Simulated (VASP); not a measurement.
Core levels calculation, with input and output: MgB2 (part 1 of 2)

- system: MgB2 (P6/mmm, 18 atoms in the cell)
- method: Kohn-Sham DFT of a periodic cell, PBEsol, VASP PAW PBE potentials, recommended, no spin polarisation (VASP 6.6.1)

The structure derives from an entry of the Crystallography Open Database.

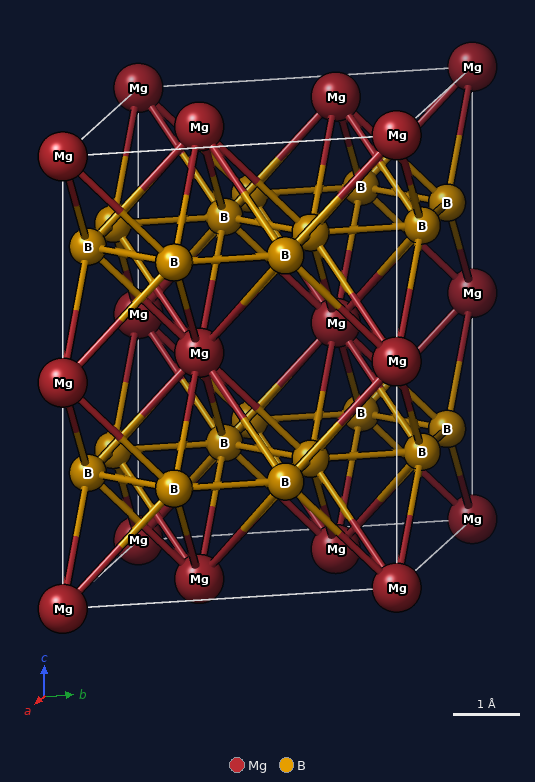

Fig. 1: The input geometry (ball-and-stick view of the cell of the calculation, seen slightly off an axis).

INCAR
```
PREC = Accurate
ENCUT = 300
EDIFF = 1E-6
ISMEAR = 1
SIGMA = 0.1
LREAL = False
LASPH = True
NELM = 60
ALGO = Fast
ISIF = 2
LWAVE = False
LCHARG = False
GGA = PS
ICORELEVEL = 2
CLNT = 1
CLN = 2
CLL = 1
CLZ = 1
NELECT = 49.0
KPAR = 4
```

KPOINTS
```
Automatic mesh
0
Gamma
  7 7 5
```

POSCAR
```
MgB2
1.0
    4.6275000000      2.6716883710      0.0000000000
   -4.6275000000      2.6716883710      0.0000000000
    0.0000000000      0.0000000000      7.0460000000
Mg Mg B
1 5 12
Direct
    0.0000000000      0.0000000000      0.0000000000
    0.0000000000      0.0000000000      0.5000000000
    0.3333333333      0.6666666667      0.0000000000
    0.3333333333      0.6666666667      0.5000000000
    0.6666666667      0.3333333333      0.0000000000
    0.6666666667      0.3333333333      0.5000000000
    0.3333333333      0.3333333334      0.2500000000
    0.3333333333      0.3333333334      0.7500000000
    0.6666666667      0.0000000000      0.2500000000
    0.6666666667      0.0000000000      0.7500000000
    0.0000000000      0.6666666667      0.2500000000
    0.0000000000      0.6666666667      0.7500000000
    0.3333333333      1.0000000000      0.2500000000
    0.3333333333      1.0000000000      0.7500000000
    0.6666666667      0.6666666666      0.2500000000
    0.6666666667      0.6666666666      0.7500000000
    0.0000000000      0.3333333333      0.2500000000
    0.0000000000      0.3333333333      0.7500000000
```

Launch command:
```bash
cat potpaw_PBE.64/Mg/POTCAR potpaw_PBE.64/Mg/POTCAR potpaw_PBE.64/B/POTCAR > POTCAR
mpirun -np 4 vasp_std > vasp.out
```

OSZICAR
```
N       E                     dE             d eps       ncg     rms          rms(c)
DAV:   1     0.586610464491E+02    0.58661E+02   -0.14190E+04  1640   0.777E+02
DAV:   2    -0.951109327278E+02   -0.15377E+03   -0.14441E+03  2184   0.156E+02
DAV:   3    -0.102090282743E+03   -0.69794E+01   -0.68795E+01  2042   0.347E+01
DAV:   4    -0.102178828371E+03   -0.88546E-01   -0.88396E-01  2048   0.407E+00
DAV:   5    -0.102180990823E+03   -0.21625E-02   -0.21613E-02  2120   0.625E-01    0.123E+01
RMM:   6    -0.949834569573E+02    0.71975E+01   -0.98904E+00  1653   0.101E+01    0.624E+00
RMM:   7    -0.936706735632E+02    0.13128E+01   -0.97464E+00  1738   0.101E+01    0.196E+00
RMM:   8    -0.941702093067E+02   -0.49954E+00   -0.36595E+00  1664   0.647E+00    0.275E+00
RMM:   9    -0.936356482639E+02    0.53456E+00   -0.71544E-01  1820   0.288E+00    0.886E-01
RMM:  10    -0.936031790741E+02    0.32469E-01   -0.34882E-01  1855   0.198E+00    0.177E-01
RMM:  11    -0.936070403621E+02   -0.38613E-02   -0.30657E-02  1925   0.705E-01    0.196E-01
RMM:  12    -0.936058403279E+02    0.12000E-02   -0.30516E-03  1951   0.220E-01    0.138E-01
RMM:  13    -0.936051038746E+02    0.73645E-03   -0.11796E-03  1872   0.130E-01    0.637E-02
RMM:  14    -0.936049940820E+02    0.10979E-03   -0.25174E-04  1891   0.608E-02    0.380E-02
RMM:  15    -0.936049427440E+02    0.51338E-04   -0.84468E-05  1920   0.329E-02    0.212E-02
RMM:  16    -0.936049218156E+02    0.20928E-04   -0.65571E-05  1865   0.278E-02    0.554E-03
RMM:  17    -0.936049212463E+02    0.56933E-06   -0.88188E-06  1843   0.120E-02
   1 F= -.93604921E+02 E0= -.93602651E+02  d E =-.680960E-02
```

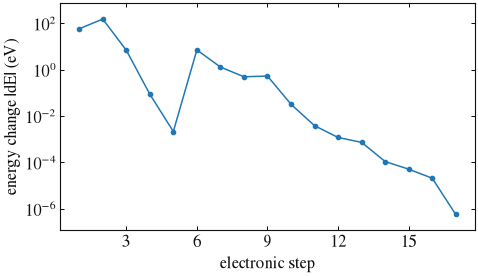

Fig. 2: Convergence of the self-consistent field: energy change |dE| against the electronic step. It takes 17 electronic steps. The density is held fixed in the first few steps, and dE rises again when its update begins.

Parts of OUTCAR
```
PREC = Accurate
   ENCUT = 300
   EDIFF = 1E-6
   ISMEAR = 1
   LREAL = False
   LASPH = True
   NELM = 60
   ISIF = 2
   GGA = PS
   NELECT = 49.0

 ion  position               nearest neighbor table
   1  0.000  0.000  0.000-   9 2.51  10 2.51  11 2.51  12 2.51  13 2.51  14 2.51  17 2.51  18 2.51
                            15 2.51  16 2.51   7 2.51   8 2.51   3 3.08   5 3.08   5 3.09   3 3.09
   2  0.000  0.000  0.500-   9 2.51  10 2.51  11 2.51  12 2.51  13 2.51  14 2.51  17 2.51  18 2.51
                            15 2.51  16 2.51   7 2.51   8 2.51   4 3.08   6 3.08   6 3.09   4 3.09
   3  0.333  0.667  0.000-  11 2.51  12 2.51  13 2.51  14 2.51   7 2.51   8 2.51   9 2.51  10 2.51
                            17 2.51  18 2.51  15 2.51  16 2.51   1 3.08   5 3.08   5 3.08   1 3.09
   4  0.333  0.667  0.500-  11 2.51  12 2.51  13 2.51  14 2.51   7 2.51   8 2.51   9 2.51  10 2.51
                            17 2.51  18 2.51  15 2.51  16 2.51   2 3.08   6 3.08   6 3.08   2 3.09
   5  0.667  0.333  0.000-   9 2.51  10 2.51  17 2.51  18 2.51  15 2.51  16 2.51  11 2.51  12 2.51
                            13 2.51  14 2.51   7 2.51   8 2.51   1 3.08   3 3.08   3 3.08   1 3.09
   6  0.667  0.333  0.500-   9 2.51  10 2.51  17 2.51  18 2.51  15 2.51  16 2.51  11 2.51  12 2.51
                            13 2.51  14 2.51   7 2.51   8 2.51   2 3.08   4 3.08   4 3.08   2 3.09
   7  0.333  0.333  0.250-  17 1.78  15 1.78  13 1.78   4 2.51   3 2.51   2 2.51   1 2.51   6 2.51
                             5 2.51
   8  0.333  0.333  0.750-  18 1.78  16 1.78  14 1.78   4 2.51   3 2.51   2 2.51   1 2.51   6 2.51
                             5 2.51
   9  0.667  0.000  0.250-  17 1.78  15 1.78  13 1.78   6 2.51   1 2.51   2 2.51   5 2.51   4 2.51
                             3 2.51
  10  0.667  0.000  0.750-  18 1.78  16 1.78  14 1.78   6 2.51   1 2.51   2 2.51   5 2.51   4 2.51
                             3 2.51
  11  0.000  0.667  0.250-  15 1.78  13 1.78  17 1.78   4 2.51   1 2.51   2 2.51   3 2.51   6 2.51
                             5 2.51
  12  0.000  0.667  0.750-  16 1.78  14 1.78  18 1.78   4 2.51   1 2.51   2 2.51   3 2.51   6 2.51
                             5 2.51
  13  0.333  0.000  0.250-  11 1.78   7 1.78   9 1.78   4 2.51   1 2.51   2 2.51   3 2.51   6 2.51
                             5 2.51
  14  0.333  0.000  0.750-  12 1.78   8 1.78  10 1.78   4 2.51   1 2.51   2 2.51   3 2.51   6 2.51
                             5 2.51
  15  0.667  0.667  0.250-  11 1.78   7 1.78   9 1.78   6 2.51   5 2.51   2 2.51   1 2.51   4 2.51
                             3 2.51
  16  0.667  0.667  0.750-  12 1.78   8 1.78  10 1.78   6 2.51   5 2.51   2 2.51   1 2.51   4 2.51
                             3 2.51
  17  0.000  0.333  0.250-   7 1.78   9 1.78  11 1.78   6 2.51   1 2.51   2 2.51   5 2.51   4 2.51
                             3 2.51
  18  0.000  0.333  0.750-   8 1.78  10 1.78  12 1.78   6 2.51   1 2.51   2 2.51   5 2.51   4 2.51
                             3 2.51

  LATTYP: Found a hexagonal cell.
 ALAT       =     5.3433767415
 C/A-ratio  =     1.3186418141

  Lattice vectors:

 A1 = (   4.6275000000,   2.6716883710,   0.0000000000)
 A2 = (  -4.6275000000,   2.6716883710,   0.0000000000)
 A3 = (   0.0000000000,   0.0000000000,   7.0460000000)

Analysis of symmetry for initial positions (statically):
=====================================================================
 Subroutine PRICEL returns:
 Original cell was already a primitive cell.

 Routine SETGRP: Setting up the symmetry group for a
 hexagonal supercell.

 Subroutine GETGRP returns: Found 24 space group operations
 (whereof 24 operations were pure point group operations)
 out of a pool of 24 trial point group operations.

The static configuration has the point symmetry D_6h.

Analysis of symmetry for dynamics (positions and initial velocities):
=====================================================================
 Subroutine PRICEL returns:
 Original cell was already a primitive cell.

 Routine SETGRP: Setting up the symmetry group for a
 hexagonal supercell.

 Subroutine GETGRP returns: Found 24 space group operations
 (whereof 24 operations were pure point group operations)
 out of a pool of 24 trial point group operations.

The dynamic configuration has the point symmetry D_6h.

 Subroutine INISYM returns: Found 24 space group operations
 (whereof 24 operations are pure point group operations),
 and found     1 'primitive' translations

----------------------------------------------------------------------------------------

                                     Primitive cell

  volume of cell :     174.2227

  direct lattice vectors                    reciprocal lattice vectors
     4.627500000  2.671688371  0.000000000     0.108049703  0.187147575  0.000000000
    -4.627500000  2.671688371  0.000000000    -0.108049703  0.187147575  0.000000000
     0.000000000  0.000000000  7.046000000     0.000000000  0.000000000  0.141924496

  length of vectors
     5.343376742  5.343376742  7.046000000     0.216099406  0.216099406  0.141924496

  position of ions in fractional coordinates (direct lattice)
     0.000000000  0.000000000  0.000000000
     0.000000000  0.000000000  0.500000000
     0.333333333  0.666666667  0.000000000
     0.333333333  0.666666667  0.500000000
     0.666666667  0.333333333  0.000000000
     0.666666667  0.333333333  0.500000000
     0.333333333  0.333333333  0.250000000
     0.333333333  0.333333333  0.750000000
     0.666666667  0.000000000  0.250000000
     0.666666667  0.000000000  0.750000000
     0.000000000  0.666666667  0.250000000
     0.000000000  0.666666667  0.750000000
     0.333333333  0.000000000  0.250000000
     0.333333333  0.000000000  0.750000000
     0.666666667  0.666666667  0.250000000
     0.666666667  0.666666667  0.750000000
     0.000000000  0.333333333  0.250000000
     0.000000000  0.333333333  0.750000000

  ion indices of the primitive-cell ions
   primitive index   ion index
                 1           1
                 2           2
                 3           3
                 4           4
                 5           5
                 6           6
                 7           7
                 8           8
                 9           9
                10          10
                11          11
                12          12
                13          13
                14          14
                15          15
                16          16
                17          17
                18          18

----------------------------------------------------------------------------------------

 KPOINTS: Automatic mesh

Automatic generation of k-mesh.
 Grid dimensions read from file:
 generate k-points for:    7    7    5

 Generating k-lattice:

  Cartesian coordinates                     Fractional coordinates (reciprocal lattice)
     0.015435672  0.026735368  0.000000000     0.142857143  0.000000000  0.000000000
    -0.015435672  0.026735368  0.000000000     0.000000000  0.142857143  0.000000000
     0.000000000  0.000000000  0.028384899     0.000000000  0.000000000  0.200000000

  Length of vectors
     0.030871344  0.030871344  0.028384899

  Shift w.r.t. Gamma in fractional coordinates (k-lattice)
     0.000000000  0.000000000  0.000000000

 Subroutine IBZKPT returns following result:
 ===========================================

 Found     24 irreducible k-points:

 Following reciprocal coordinates:
            Coordinates               Weight
  0.000000  0.000000  0.000000      1.000000
  0.142857  0.000000  0.000000      6.000000
  0.285714  0.000000  0.000000      6.000000
  0.428571 -0.000000  0.000000      6.000000
  0.142857  0.142857  0.000000      6.000000
  0.285714  0.142857  0.000000     12.000000
  0.428571  0.142857  0.000000      6.000000
  0.285714  0.285714  0.000000      6.000000
  0.000000  0.000000  0.200000      2.000000
  0.142857  0.000000  0.200000     12.000000
  0.285714  0.000000  0.200000     12.000000
  0.428571 -0.000000  0.200000     12.000000
  0.142857  0.142857  0.200000     12.000000
  0.285714  0.142857  0.200000     24.000000
  0.428571  0.142857  0.200000     12.000000
  0.285714  0.285714  0.200000     12.000000
  0.000000  0.000000  0.400000      2.000000
  0.142857  0.000000  0.400000     12.000000
  0.285714  0.000000  0.400000     12.000000
  0.428571 -0.000000  0.400000     12.000000
  0.142857  0.142857  0.400000     12.000000
  0.285714  0.142857  0.400000     24.000000
  0.428571  0.142857  0.400000     12.000000
  0.285714  0.285714  0.400000     12.000000
   k-points           NKPTS =     24   k-points in BZ     NKDIM =     24   number of bands    NBANDS=     34
   number of dos      NEDOS =    301   number of ions     NIONS =     18
   total plane-waves  NPLWV =  36000
   dimension x,y,z NGX =    30 NGY =   30 NGZ =   40
   dimension x,y,z NGXF=    60 NGYF=   60 NGZF=   80
   ions per type =               1   5  12
   NGX,Y,Z   is equivalent  to a cutoff of   9.33,  9.33,  9.44 a.u.
   NGXF,Y,Z  is equivalent  to a cutoff of  18.67, 18.67, 18.88 a.u.
 SYSTEM =  unknown system
   PREC   = accura    normal or accurate (medium, high low for compatibility)
   ISTART =      0    job   : 0-new  1-cont  2-samecut
   ICHARG =      2    charge: 1-file 2-atom 10-const
   ISPIN  =      1    spin polarized calculation?
   LNONCOLLINEAR =      F non collinear calculations
   LSORBIT =      F    spin-orbit coupling
   LASPH  =      T    aspherical Exc in radial PAW
   ENCUT  =  300.0 eV  22.05 Ry    4.70 a.u.   7.55  7.55  9.95*2*pi/ulx,y,z
   NELM   =     60;   NELMIN=  2; NELMDL= -5     # of ELM steps
   EDIFF  = 0.1E-05   stopping-criterion for ELM
   LREAL  =      F    real-space projection
   EDIFFG = 0.1E-04   stopping-criterion for IOM
   NSW    =      0    number of steps for IOM
   IBRION =     -1    ionic relax: 0-MD 1-quasi-New 2-CG
   NFREE  =      0    steps in history (QN), initial steepest desc. (CG)
   ISIF   =      2    stress and relaxation
   ISYM   =      2    0-nonsym 1-usesym 2-fastsym
   POTIM  = 0.5000    time-step for ionic-motion
   TEBEG  =    0.0;   TEEND  =   0.0 temperature during run
   PSTRESS=    0.0 pullay stress
   NELECT =      49.0000    total number of electrons
   NUPDOWN=      -1.0000    fix difference up-down
   EMIN   =  10.00;   EMAX   =-10.00  energy-range for DOS
   EFERMI =   0.00;   METHOD = LEGACY
   ISMEAR =     1;   SIGMA  =   0.10  broadening in eV -4-tet -1-fermi 0-gaus
   EFERMI_NEDOS =   21; number of points for ismear=-14 and -15
   IALGO  =     68    algorithm
   IMIX   =      4    mixing-type and parameters
     AMIX     =   0.40;   BMIX     =  1.00
     AMIX_MAG =   1.60;   BMIX_MAG =  1.00
  volume/ion in A,a.u.               =       9.68        65.32
  Fermi-wavevector in a.u.,A,eV,Ry     =   1.072602  2.026924 15.653161  1.150475
  Thomas-Fermi vector in A             =   2.208377
   LORBIT       =      0    0 simple, 1 ext, 2 COOP (PROOUT), +10 PAW based schemes
   GGA     = PS    functional components
   LHFCALC =     F    Hartree Fock is set to
   AEXX    =    0.0000 exact exchange contribution
   IVDW    =     0    specifies the selected vdW correction
   LEPSILON=     F    determine dielectric tensor
   LRPA    =     F    only Hartree local field effects (RPA)
 non-spin polarized calculation
 RMM-DIIS sequential band-by-band and
 Methfessel and Paxton  Order N= 1 SIGMA  =   0.10
  energy-cutoff  :      300.00
  volume of cell :      174.22
 maximum number of plane-waves:      2083
 NGX is ok and might be reduce to    30
   NGX = 15   NGY = 15   NGZ = 19

 number of electron      49.0000004 magnetization

 Free energy of the ion-electron system (eV)
  ---------------------------------------------------
  ext. energy  EPLUGINS =         0.00000000
  ---------------------------------------------------
  free energy    TOTEN  =       -93.60492125 eV

  energy without entropy =      -93.59811165  energy(sigma->0) =      -93.60265138
```

The VASP run behind this (18 atoms in its input) took 14 s of wall time on 4 MPI ranks of Intel Xeon 6975P-C (Granite Rapids). The host was shared with other jobs.
